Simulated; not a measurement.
# NbC (Niobocarbide, Fm-3m): energy less the reference against volume, fitted and tested on a withheld row

System: NbC (Niobocarbide, Fm-3m), 1 C and 1 Nb in the cell. From the study “NbC (Niobocarbide, Fm-3m): zone-centre modes under pressure”.

Method: DFT LDA, scalar-relativistic, plane waves, PAW; PAW set soft_1. Settings shared by all rows: cutoff 420 eV. The runs are without spin polarisation, although the cell has an odd electron count. The PAW files were made for PBE; the program adapts parts of them to the functional of the run, but their partial waves stay those of PBE, an approximation that was not tested in this session. Only the zone centre was solved, so an instability at another wavevector cannot show here.

Each row is one cell with its response, relaxed at fixed volume as far as symmetry leaves anything free; energies are extrapolated to zero smearing, and E0 is that at rest; shape and atoms are relaxed in each cell where symmetry leaves them free; all runs use 16×16×16 k points and Methfessel-Paxton smearing of 0.2 eV.

Computed values, one withheld:

```csv
volume (Å³/atom),energy less the reference (meV/atom)
9.76,135.2
9.9769,83.4
10.194,45.2
10.411,19.4
10.628,4.7
10.736,1.1
10.844,0.0
11.061,?
11.278,16.8
11.495,36.7
```

**Question.** Fit the rows given and predict the energy less the reference at volume = 11.061 Å³/atom.

**Law.** Energy against volume follows the Birch–Murnaghan form, which is a polynomial in the Eulerian strain: third order, a cubic in t = (V/10.736)^(−2/3) − 1. In symbols, E = c0 + c1 t + c2 t² + c3 t³, with energy less the reference in meV/atom.

**Fit.** Least squares on 9 rows gives c0 = 1.1462, c1 = 346.767, c2 = 25782.4 and c3 = 1230.06.

```csv
volume (Å³/atom),t,computed,fit,computed − fit
9.76,0.065602,135.2,135.20,0.00
9.9769,0.050101,83.4,83.39,0.01
10.194,0.035139,45.2,45.22,-0.02
10.411,0.020705,19.4,19.39,0.01
10.628,0.0067631,4.7,4.67,0.03
10.736,0,1.1,1.15,-0.05
10.844,-0.0066507,0.0,-0.02,0.02
11.278,-0.032301,16.8,16.80,0.00
11.495,-0.044518,36.7,36.70,0.00
```

The slope vanishes at t = -0.006728, so the minimum lies at V = 10.736 × (1 + t)^(−3/2) = 10.85 Å³/atom. There B = V d²E/dV² = (4/9)(1 + t)² (d²E/dt²) / V = 334 GPa.

**Prediction.** At volume = 11.061 Å³/atom, t = -0.019686, so the law predicts 4.30 meV/atom. The computed value is 4.3 meV/atom, within one unit of its last digit of the prediction. The row lies between fitted rows, so this is an interpolation. The miss is of the size of the rounding of the printed values.

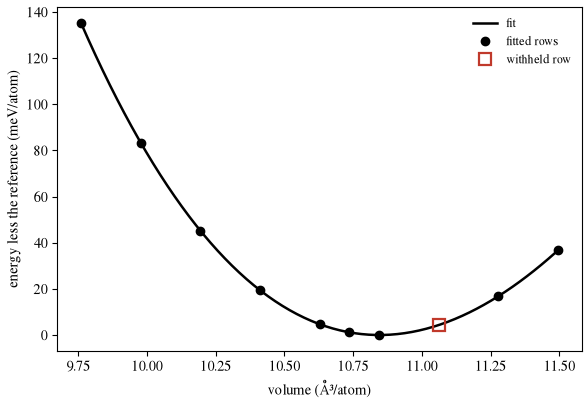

The rows, the fitted law and the withheld row.

Wall times in the study that this comes from, which may hold more runs than are used here (LDA, NbC, 2 atoms, cutoff 420 eV), all on 4 threads of Arm Neoverse V1, shared host:

| run | k-mesh | runs | wall time |
| --- | --- | --- | --- |
| cell relaxation | 8×8×8 | 1 | 1.3 s |
| cell relaxation | 16×16×16 | 2 | 2.8 to 3.3 s each |
| DFPT phonons | 16×16×16 | 10 | 8.2 to 8.9 s each |
| SCF | 16×16×16 | 9 | 1.1 to 1.2 s each |

[Logs are printed without paths, hosts, clocks, repeated set-up lines and the standing remarks that a program may print on its own settings, such as how far it seeks lower states.]

[Hosts, paths, dates, database ids (printed as entryN), source tags and the programs' standing remarks are cut or masked in the printed files.]
